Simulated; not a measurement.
# Neighbours in YbBi₂ClO₄, shell by shell

YbBi₂ClO₄ in the tetragonal space group P4/mmm, with a = 3.825 Å and c = 8.823 Å. Cell and atoms were relaxed with PBEsol.

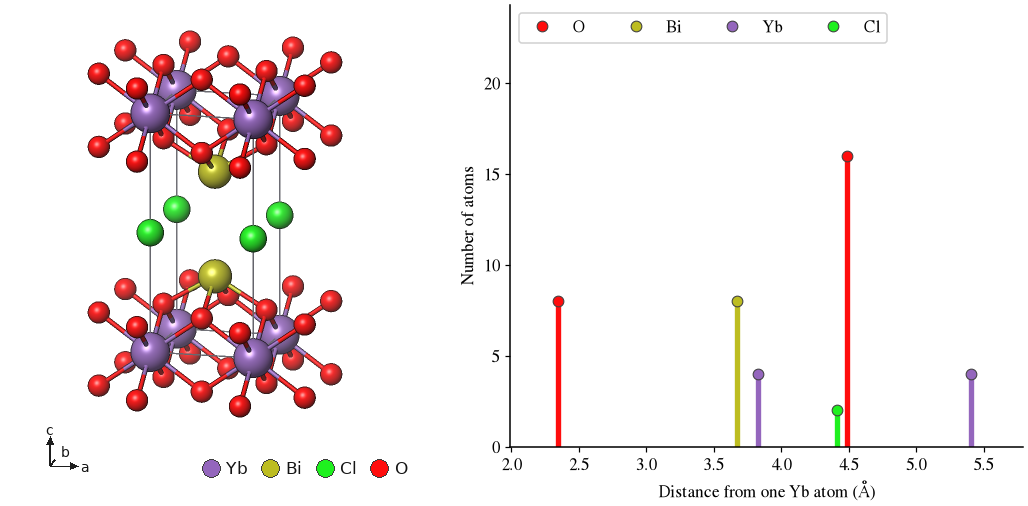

Counting outward from one Yb, the atoms come in shells: 8 O at 2.34 Å, 8 Bi at 3.67 Å, 4 Yb at 3.82 Å and 2 Cl at 4.41 Å. A pair distribution function has its peaks at these distances, each broadened by the atoms' motion. The nearest other Yb atoms lie 3.82 Å away, 1.63 times as far as the first shell.

```
distance (Å)  element  atoms
       2.342        O      8
       3.669       Bi      8
       3.825       Yb      4
       4.411       Cl      2
       4.485        O     16
       5.409       Yb      4
```

Run time: 51 s on 8 threads of Arm Neoverse V2, shared host (cell relaxation, PBEsol, spin-polarised, YbBi2ClO4, 8 atoms, k-mesh 8×8×4, cutoff 420 eV).
